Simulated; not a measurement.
# C6H6: a spread of methods and bases, part 2 of 2

Gaussian basis; the settings change from run to run. Earlier steps stand in the parts before.

## 7. r2SCAN/x2c-TZVPPall

Options: D3(BJ) with three-body dispersion.

in.yaml

```yaml
crystal:
  periodic: [false, false, false]
  atoms:
    - {symbol: C, position_ang: [-0.749738, -1.258171, 0.225772]}
    - {symbol: C, position_ang: [0.387836, -1.114728, 0.905668]}
    - {symbol: C, position_ang: [0.434499, 0.393022, 0.733766]}
    - {symbol: C, position_ang: [1.011286, 0.921716, -0.567301]}
    - {symbol: C, position_ang: [-0.126416, 0.778491, -1.247029]}
    - {symbol: C, position_ang: [-0.898364, 0.224972, -0.062650]}
    - {symbol: H, position_ang: [-1.338378, -2.115978, -0.076879]}
    - {symbol: H, position_ang: [1.077611, -1.811361, 1.367008]}
    - {symbol: H, position_ang: [0.482138, 1.021720, 1.623220]}
    - {symbol: H, position_ang: [2.011260, 1.238320, -0.838858]}
    - {symbol: H, position_ang: [-0.404951, 0.934031, -2.282473]}
    - {symbol: H, position_ang: [-1.809784, 0.732766, 0.253754]}
basis:
  gaussian: {orbitals: x2c-TZVPPall}
hamiltonian: {xc: {name: r2SCAN}, dispersion: d3bjatm}
output: {forces: true}
```

Command:

```console
$ dft run in.yaml --threads 4 --pin off --events-out ev --progress --plain --max-ram 10444MiB
```

Output, shortened:

```text
Functional definition: r2SCAN
  name "r2SCAN"
  cite "Furness, Kaplan, Ning, Perdew & Sun, J. Phys. Chem. Lett. 11, 8208 (2020) doi:10.1021/acs.jpclett.0c02405"
  cite "Furness, Kaplan, Ning, Perdew & Sun, J. Phys. Chem. Lett. 11, 9248 (2020) doi:10.1021/acs.jpclett.0c03077"
  parent r2scan
[...]
1434 factors; their error is unknown
[...]
mean field -6317.03150749 eV, -232.1466260625 hartree, gradient 4.3e-5 eV, S^2 0.000000; 0 other end points of the search recorded, 0 dependent functions left out
[...]
reference -6317.03151987 eV, -232.1466265175 hartree; 21, 21 occupied and 249, 249 virtual orbitals, 1434 factors
Total energy: -6317.10712534 eV, -232.1494049671 hartree
Relativity: scalar
Atom 0 at    -0.749738    -1.258171     0.225772 Å, force    -0.168737    -0.172592    -0.055319 eV/Å
Atom 1 at     0.387836    -1.114728     0.905668 Å, force     0.157757    -0.131959     0.138432 eV/Å
Atom 2 at     0.434499     0.393022     0.733766 Å, force     0.115418     0.100717     0.190825 eV/Å
Atom 3 at     1.011286     0.921716    -0.567301 Å, force     0.226705     0.096944    -0.025631 eV/Å
Atom 4 at    -0.126416     0.778491    -1.247029 Å, force    -0.098773     0.053736    -0.220739 eV/Å
Atom 5 at    -0.898364     0.224972    -0.062650 Å, force    -0.236840     0.059005    -0.021156 eV/Å
Atom 6 at    -1.338378    -2.115978    -0.076879 Å, force    -0.006106    -0.002873    -0.009881 eV/Å
Atom 7 at     1.077611    -1.811361     1.367008 Å, force     0.012016    -0.000756     0.001003 eV/Å
Atom 8 at     0.482138     1.021720     1.623220 Å, force     0.001621     0.004270     0.006060 eV/Å
Atom 9 at     2.011260     1.238320    -0.838858 Å, force     0.010997    -0.003584     0.003053 eV/Å
Atom 10 at    -0.404951     0.934031    -2.282473 Å, force    -0.006961    -0.005731    -0.007978 eV/Å
Atom 11 at    -1.809784     0.732766     0.253754 Å, force    -0.007096     0.002821     0.001330 eV/Å
Dipole moment:     0.000784    -0.001026    -0.001086 e Å
```

Run time: 4.8 s. Hardware: 4 threads of Intel Xeon at 2.80GHz, shared host; peak memory 0.46 GiB.

Largest force 0.248 eV/Å, dipole 0.01 D.

## 8. LC-wPBE/cc-pVTZ

Changes to in.yaml since step 7:

```diff
@@ -16,4 +16,3 @@
 basis:
-  gaussian: {orbitals: x2c-TZVPPall}
-hamiltonian: {xc: {name: r2SCAN}, dispersion: d3bjatm}
-output: {forces: true}
+  gaussian: {orbitals: cc-pVTZ}
+hamiltonian: {xc: {name: LC-wPBE}}
```

Same command.

Output, shortened:

```text
Functional definition: LC-wPBE
  name "LC-wPBE"
  cite "Vydrov & Scuseria, J. Chem. Phys. 125, 234109 (2006) doi:10.1063/1.2409292"
  cite "Heyd & Scuseria, J. Chem. Phys. 120, 7274 (2004) doi:10.1063/1.1668634"
  cite "Ernzerhof & Perdew, J. Chem. Phys. 109, 3313 (1998) doi:10.1063/1.476928"
  cite "Perdew, Burke & Ernzerhof, Phys. Rev. Lett. 77, 3865 (1996) doi:10.1103/PhysRevLett.77.3865"
  parent pbe
[...]
1344 factors; their error is unknown
432 factors; integrals over basis functions are off by at most 2.1e-5 eV
[...]
mean field -6313.87749101 eV, -232.0307180948 hartree, gradient 1.4e-5 eV, S^2 0.000000; 0 other end points of the search recorded, 0 dependent functions left out
reference -6313.87749102 eV, -232.0307180951 hartree; 21, 21 occupied and 243, 243 virtual orbitals, 1344 factors
Total energy: -6313.87749102 eV, -232.0307180951 hartree
```

It took 2.7 s on 4 threads of Intel Xeon at 2.80GHz, shared host; peak memory 0.51 GiB.

## 9. B3LYP5/def2-SVPD

Changes to in.yaml since step 8:

```diff
@@ -16,3 +16,4 @@
 basis:
-  gaussian: {orbitals: cc-pVTZ}
-hamiltonian: {xc: {name: LC-wPBE}}
+  gaussian: {orbitals: def2-SVPD}
+hamiltonian: {xc: {name: B3LYP5}}
+output: {forces: true}
```

Same command.

Output, shortened:

```text
Functional definition: B3LYP5
  name "B3LYP5"
  cite "Stephens, Devlin, Chabalowski & Frisch, J. Phys. Chem. 98, 11623 (1994) doi:10.1021/j100096a001"
  cite "Becke, Phys. Rev. A 38, 3098 (1988) doi:10.1103/PhysRevA.38.3098"
  cite "Lee, Yang & Parr, Phys. Rev. B 37, 785 (1988) doi:10.1103/PhysRevB.37.785"
  cite "Vosko, Wilk & Nusair, Can. J. Phys. 58, 1200 (1980) doi:10.1139/p80-159"
[...]
1398 factors; their error is unknown
[...]
mean field -6307.74178699 eV, -231.8052351310 hartree, gradient 1.1e-5 eV, S^2 0.000000; 0 other end points of the search recorded, 0 dependent functions left out
[...]
reference -6307.74205140 eV, -231.8052448480 hartree; 21, 21 occupied and 147, 147 virtual orbitals, 1398 factors
Total energy: -6307.74205140 eV, -231.8052448480 hartree
Atom 0 at    -0.749738    -1.258171     0.225772 Å, force    -0.403313    -0.188891    -0.174177 eV/Å
[...]
Atom 2 at     0.434499     0.393022     0.733766 Å, force     0.138914     0.063182     0.148933 eV/Å
Atom 3 at     1.011286     0.921716    -0.567301 Å, force     0.441109     0.139777     0.121379 eV/Å
Atom 4 at    -0.126416     0.778491    -1.247029 Å, force    -0.332578     0.040177    -0.341441 eV/Å
Atom 5 at    -0.898364     0.224972    -0.062650 Å, force    -0.204182     0.022661    -0.057639 eV/Å
Atom 6 at    -1.338378    -2.115978    -0.076879 Å, force    -0.158767    -0.237347    -0.081026 eV/Å
Atom 7 at     1.077611    -1.811361     1.367008 Å, force     0.186709    -0.193943     0.125502 eV/Å
Atom 8 at     0.482138     1.021720     1.623220 Å, force     0.015161     0.174491     0.247138 eV/Å
Atom 9 at     2.011260     1.238320    -0.838858 Å, force     0.272702     0.087410    -0.078025 eV/Å
Atom 10 at    -0.404951     0.934031    -2.282473 Å, force    -0.072652     0.044039    -0.284654 eV/Å
Atom 11 at    -1.809784     0.732766     0.253754 Å, force    -0.254390     0.140150     0.086568 eV/Å
Dipole moment:     0.002946    -0.003870    -0.004104 e Å
```

Run time: 2.7 s. Hardware: 4 threads of Intel Xeon at 2.80GHz, shared host; peak memory 0.46 GiB.

Largest force 0.478 eV/Å, dipole 0.03 D.

## 10. MP2/cc-pVTZ

Options: charge -1, multiplicity 2, atoms shaken by 0.03 Å, a grid of angular degree 23.

in.yaml

```yaml
crystal:
  periodic: [false, false, false]
  atoms:
    - {symbol: C, position_ang: [-0.741752, -1.277063, 0.201914]}
    - {symbol: C, position_ang: [0.350164, -1.133552, 0.880974]}
    - {symbol: C, position_ang: [0.475218, 0.421557, 0.731303]}
    - {symbol: C, position_ang: [1.016193, 0.879412, -0.583109]}
    - {symbol: C, position_ang: [-0.139915, 0.765846, -1.208872]}
    - {symbol: C, position_ang: [-0.859982, 0.243241, -0.093498]}
    - {symbol: H, position_ang: [-1.333057, -2.153877, -0.074505]}
    - {symbol: H, position_ang: [1.101702, -1.857479, 1.329586]}
    - {symbol: H, position_ang: [0.483907, 1.013775, 1.611890]}
    - {symbol: H, position_ang: [2.022214, 1.237673, -0.819667]}
    - {symbol: H, position_ang: [-0.426792, 0.960885, -2.259856]}
    - {symbol: H, position_ang: [-1.850193, 0.761167, 0.203634]}
basis:
  gaussian: {orbitals: cc-pVTZ, final_grid: {core_spheres: 8, valence_spheres: 7, degree: 23}}
total_charge: -1
magnetization: {spin_polarized: true, initial_magnetization: 1}
hamiltonian: {xc: {name: HF}}
correlation: {method: mp2}
output: {forces: true}
```

Launched as before.

Output, shortened:

```text
Functional definition: HF
  name "HF"
  cite "Fock, Z. Phys. 61, 126 (1930) doi:10.1007/BF01340294"
  parent pbe
[...]
1513 factors; integrals over basis functions are off by at most 1.1e-3 eV
[...]
mean field -6272.68790283 eV, -230.5170286486 hartree, gradient 6.6e-6 eV, S^2 0.766651; 6 other end points of the search recorded, 0 dependent functions left out
6 core orbitals not correlated: weight in the atoms' cores, before any rotation towards them, 1.000 or more for the frozen orbitals, at most 0.000 for the correlated occupied ones
reference -6272.68790283 eV, -230.5170286486 hartree; 16, 15 occupied and 242, 243 virtual orbitals, 1513 factors
second order -27.01338724 eV of doubles, -0.00000000 eV of singles
[...]
Total energy: -6299.70129007 eV, -231.5097523192 hartree
Atom 0 at    -0.741752    -1.277063     0.201914 Å, force    -4.813471     0.281287    -2.732596 eV/Å
[...]
Atom 2 at     0.475218     0.421557     0.731303 Å, force     0.228229    -2.267543    -0.313178 eV/Å
Atom 3 at     1.016193     0.879412    -0.583109 Å, force     2.558218     1.125037     1.687644 eV/Å
Atom 4 at    -0.139915     0.765846    -1.208872 Å, force    -0.827275     0.550818    -3.639247 eV/Å
Atom 5 at    -0.859982     0.243241    -0.093498 Å, force    -3.922705    -0.734261     1.398180 eV/Å
Atom 6 at    -1.333057    -2.153877    -0.074505 Å, force     0.177320     0.390706    -0.463388 eV/Å
Atom 7 at     1.101702    -1.857479     1.329586 Å, force    -0.623316     0.823825    -0.827334 eV/Å
Atom 8 at     0.483907     1.013775     1.611890 Å, force     0.433214     0.725287     0.914100 eV/Å
Atom 9 at     2.022214     1.237673    -0.819667 Å, force    -0.267818    -0.462773    -0.211430 eV/Å
Atom 10 at    -0.426792     0.960885    -2.259856 Å, force     0.085160    -0.492936     0.561806 eV/Å
Atom 11 at    -1.850193     0.761167     0.203634 Å, force     0.966384    -0.614993    -0.359442 eV/Å
Dipole moment:    -0.021618     0.334844     0.007213 e Å
```

Run time: 32 s. Hardware: 4 threads of Intel Xeon at 2.80GHz, shared host; peak memory 1.1 GiB.

Largest force 7.239 eV/Å, ⟨S²⟩ 0.767.

## 11. All runs side by side

```csv
level,charge,multiplicity,geometry,functions,energy (eV),time
r2SCAN/cc-pVTZ-DK,0,1,relaxed,264,-6315.211,5.5 s
wB97X/def2-TZVPD,0,1,"scaled, point charge",276,-6318.395,34 s
PBEsol/def2-TZVPD,0,1,relaxed,276,-6283.009,2.8 s
CAM-B3LYP/def2-SVP,0,1,relaxed,114,-6308.054,1.9 s
B97M-V/def2-TZVPP,0,1,scaled,270,-6315.946,8.5 s
r2SCAN/x2c-TZVPPall,0,1,relaxed,270,-6317.107,4.8 s
LC-wPBE/cc-pVTZ,0,1,relaxed,264,-6313.877,2.7 s
B3LYP5/def2-SVPD,0,1,relaxed,168,-6307.742,2.7 s
MP2/cc-pVTZ,-1,2,shaken,264,-6299.701,32 s
```

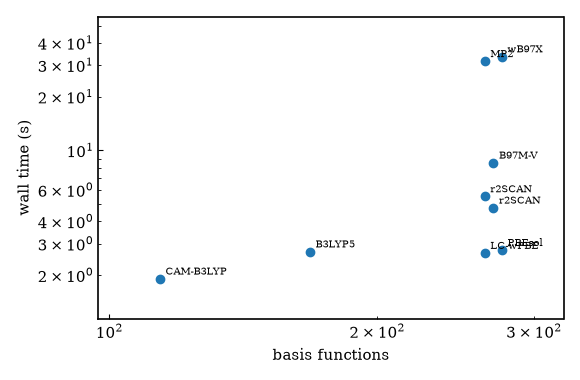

Wall time against the number of basis functions (shared host).

## 12. Summary of results

What follows sums up all 2 parts.

| quantity | value |
| --- | --- |
| runs | 9 |
| quickest | CAM-B3LYP/def2-SVP, 1.9 s |
| slowest | wB97X/def2-TZVPD, 34 s |
| spread of total energies, same state and geometry | 34.1 eV |
| dipole, same state and geometry | 0.01 to 0.03 D |

What this shows: wB97X/def2-TZVPD took 18 times as long as CAM-B3LYP/def2-SVP. The jobs differ in tasks and options as well as level. The totals spread over 34 eV; they can't be compared across methods or bases. At the PBE0-D4/def2-TZVP geometry and in the same state, runs without warnings or point charges leave forces up to 0.48 eV/Å (B3LYP5/def2-SVPD).
